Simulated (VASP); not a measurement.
# EuTiO₃: zone-centre modes as displacements

EuTiO₃ in the cubic space group Pm3̄m. Drawn are three of the zone-centre modes. The arrows give direction and relative size of each atom's displacement. Modes computed with PBEsol+D3(BJ)+U in VASP (6 × 6 × 6 k-points), at the computed lattice constants.

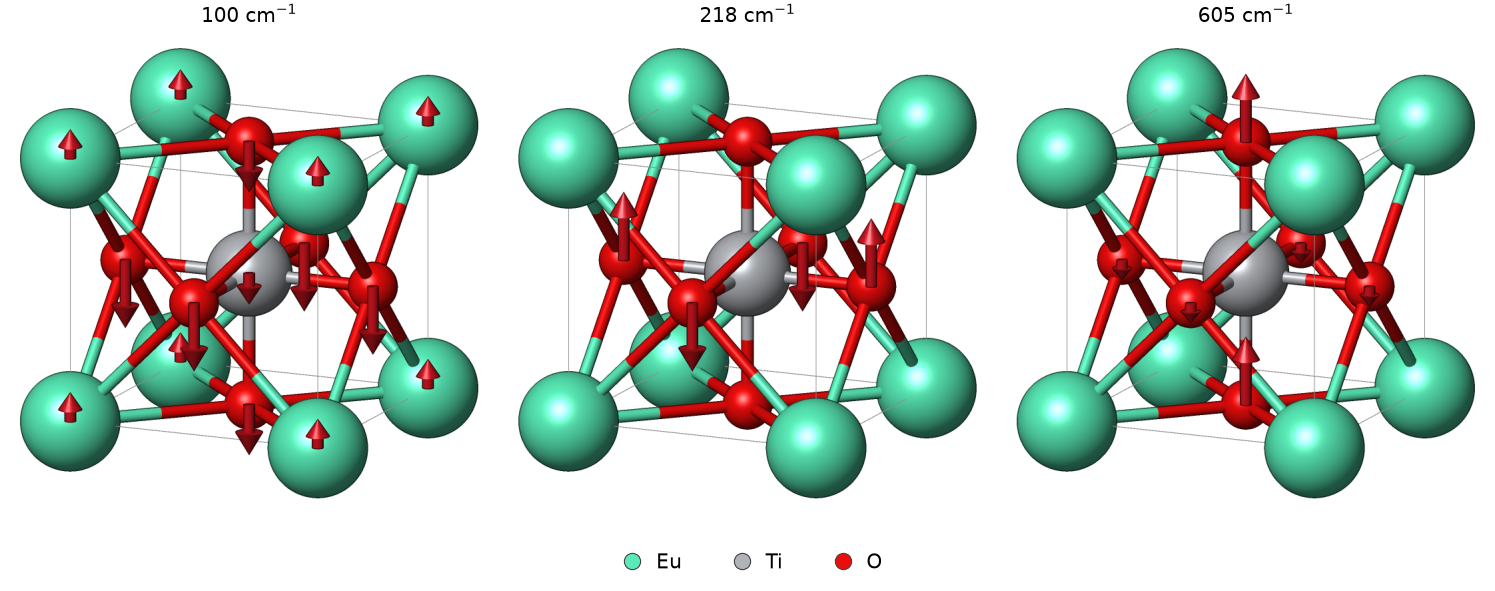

The mode at 100 cm⁻¹ is threefold, so the motion can also point elsewhere; in it O has 52 % of the kinetic energy. The mode at 218 cm⁻¹ is threefold, so the motion can also point elsewhere; in it only O atoms move. The mode at 605 cm⁻¹ is threefold, so the motion can also point elsewhere; in it O has 96 % of the kinetic energy.

The run is spin-polarised.

The run (VASP, finite displacements, PBEsol+U+D3(BJ), spin-polarised, EuTiO3, 5 atoms, k-mesh 6×6×6, cutoff 520 eV) took 3.2 min on 8 MPI ranks of Intel Xeon 6975P-C (Granite Rapids), shared host.
